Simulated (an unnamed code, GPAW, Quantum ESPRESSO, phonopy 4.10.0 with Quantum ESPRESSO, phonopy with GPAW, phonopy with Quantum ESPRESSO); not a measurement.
# RbBr: heat capacity C_V against temperature, fitted and tested on a withheld row

System: RbBr, 1 Rb and 1 Br in the cell, space group Pm-3m. Cell as run: a = 3.967, b = 3.967, c = 3.967 Å, angles 90.0, 90.0, 90.0°, 2 atoms.

Method: DFT LDA, scalar-relativistic, plane waves, PseudoDojo norm-conserving pseudopotentials (phonopy 4.10.0 with Quantum ESPRESSO 7.5). Settings shared by all rows: X LDA, P PseudoDojo norm-conserving, cutoff 36 Ry, smearing width 0.002 Ry, 3×3×3 k-mesh, own relaxed cell on, 2×2×2 supercell, displacement 0.01 Å, n displaced cells 2. These are harmonic frequencies at zero temperature: anharmonic shifts and linewidths and thermal expansion are left out. The q mesh stands for a supercell only 7.9 Å across, so branches between the solved wavevectors are rough. The structure comes from a database and need not be the phase that is stable at ambient conditions.

Harmonic thermodynamic functions per atom, summed by phonopy over a mesh off the zone centre; melting is ignored.

Computed values, one withheld:

```tsv
temperature (K)	heat capacity C_V (J/mol-atom/K)
0	0.00
50	17.08
100	22.54
200	?
300	24.66
400	24.78
500	24.84
600	24.87
700	24.89
800	24.90
900	24.91
1000	24.92
```

Choose a law, fit it, and give the withheld heat capacity C_V (temperature = 200 K).

**Law.** At high temperature the harmonic heat capacity approaches 3R as C_V = 3R (1 − Θ²/20T² + b/T⁴), a parabola in 1/T², with Θ the second-moment Debye temperature. Only rows above 0.85 × 3R are used. In symbols, C_V = c0 + c1 w + c2 w², w = 10⁴/T², with heat capacity C_V in J/mol-atom/K.

**Fit.** Least squares on 9 rows gives c0 = 24.9421, c1 = -2.57 and c2 = 0.16783.

```tsv
temperature (K)	w	computed	fit	computed − fit
100	1	22.54	22.540	0.000
300	0.11111	24.66	24.659	0.001
400	0.0625	24.78	24.782	-0.002
500	0.04	24.84	24.840	0.000
600	0.027778	24.87	24.871	-0.001
700	0.020408	24.89	24.890	0.000
800	0.015625	24.90	24.902	-0.002
900	0.012346	24.91	24.910	0.000
1000	0.01	24.92	24.916	0.004
```

The intercept, 24.94, stands against 3R = 24.94 J/(mol K). From the linear term, Θ = √(−20 × 10⁴ c1 / c0) = 144 K.

**Prediction.** At temperature = 200 K, w = 0.25, so the law predicts 24.310 J/mol-atom/K. The computed value is 24.31 J/mol-atom/K, within one unit of its last digit of the prediction. The row lies between fitted rows, so this is an interpolation. The miss is of the size of the rounding of the printed values.

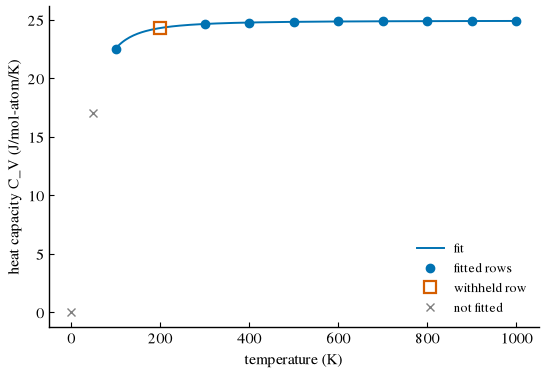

The rows, the fitted law and the withheld row.

Measured cost: 1.8 min on 4 threads of Arm Neoverse V1, shared host (Quantum ESPRESSO, forces on displaced supercells, LDA, RbBr, 2 atoms in the unit cell, k-mesh 3×3×3, supercell 2×2×2).

[Host names and launcher messages were left out of these logs when they were recorded.]

[Logs are printed without paths, hosts, clocks, repeated set-up lines and the standing remarks that a program may print on its own settings, such as how far it seeks lower states.]

[Hosts, paths, dates, database ids (printed as entryN), source tags and the programs' standing remarks are cut or masked in the printed files.]
